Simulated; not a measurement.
# Charge states of Ag_Si in SiC

Ag on a Si site (Ag_Si) in SiC (P6₃mc), in a supercell of 108 atoms, by r²SCAN. Formation energies are given with chemical potentials of the pure elements. For Si that is the Si-rich limit. Other conditions shift all charge states alike, by an amount that depends on the compounds of Ag too. The solid line is the lowest formation energy, dotted lines continue each charge state, and the slope is the charge.

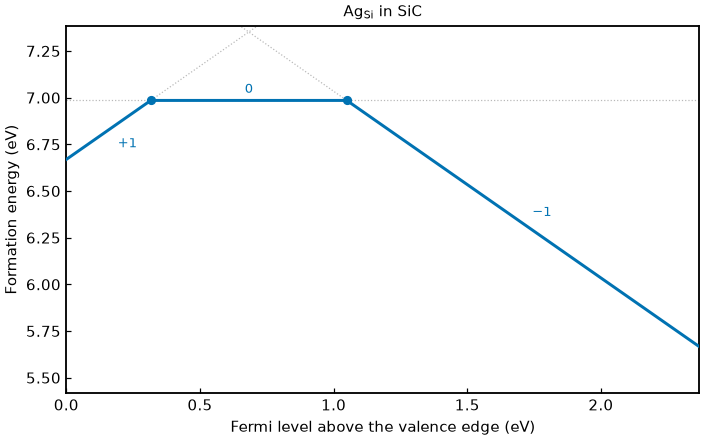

**Which charge state is the lowest with the Fermi level 1.4 eV above the valence edge, and what does the defect cost there?** −1, at 6.63 eV.

**Where is the level ε(0/−1)?** 1.05 eV above the valence edge, which is 1.32 eV below the conduction edge.

Charge states from +1 to −1 were run. The corrections for finite cell size reach 0.28 eV. The gap is 2.37 eV in r²SCAN, as a rule still less than the measured one. The chemical potential of Ag is that of the pure element; where a compound with the host's elements holds it more firmly, the true limit is lower, which raises all these energies alike and leaves the levels alone.

Unless a measurement is named, the values are calculated.

Measured cost of this study's runs, whether or not they are used above, all on 8 threads of Arm Neoverse V2, shared host:

| run | level | formula | atoms | charge | k-mesh | cutoff | runs | wall time |
| --- | --- | --- | --- | --- | --- | --- | --- | --- |
| relaxation of atoms | r2SCAN | Si53AgC54 | 108 | -1 | 1×1×1 | 500 eV | 1 | 2.3 min |
| relaxation of atoms | r2SCAN, spin-polarised | Si53AgC54 | 108 | 0 | 1×1×1 | 500 eV | 1 | 3.9 min |
| relaxation of atoms | r2SCAN | Si53AgC54 | 108 | +1 | 1×1×1 | 500 eV | 1 | 2.2 min |
| relaxation of atoms | r2SCAN, spin-polarised | Si53AgC54 | 108 | -1 | 1×1×1 | 500 eV | 1 | 4.1 min |
| relaxation of atoms | r2SCAN, spin-polarised | Si53AgC54 | 108 | +1 | 1×1×1 | 500 eV | 1 | 3.2 min |
| relaxation of atoms and bands | r2SCAN | SiC | 12 | 0 | 3×3×1 | 500 eV | 1 | 29 s |
| SCF, from a saved state | r2SCAN | Si53AgC54 | 108 | -1 | 2×2×2 | 500 eV | 1 | 1.8 min |
| SCF, from a saved state | r2SCAN, spin-polarised | Si53AgC54 | 108 | 0 | 2×2×2 | 500 eV | 4 | 3.5 to 4.9 min each |
| SCF and fields at the nuclei, from a saved state | r2SCAN, spin-polarised | Si53AgC54 | 108 | 0 | 2×2×2 | 500 eV | 1 | 3.8 min |
| SCF, from a saved state | r2SCAN | Si53AgC54 | 108 | +1 | 2×2×2 | 500 eV | 1 | 1.8 min |
| SCF and fields at the nuclei, from a saved state | r2SCAN, spin-polarised | Si53AgC54 | 108 | -1 | 2×2×2 | 500 eV | 1 | 4.1 min |
| SCF and fields at the nuclei, from a saved state | r2SCAN, spin-polarised | Si53AgC54 | 108 | +1 | 2×2×2 | 500 eV | 1 | 3.9 min |
| SCF and bands | r2SCAN | SiC | 12 | 0 | 6×6×2 | 500 eV | 1 | 29 s |
| place-levels (post-processing) | r2SCAN | Si53AgC54 | 108 | 0 | – | – | 1 | 0.72 s |

Each time is that of one step. Some steps read the files of earlier runs, which need not all be listed here.
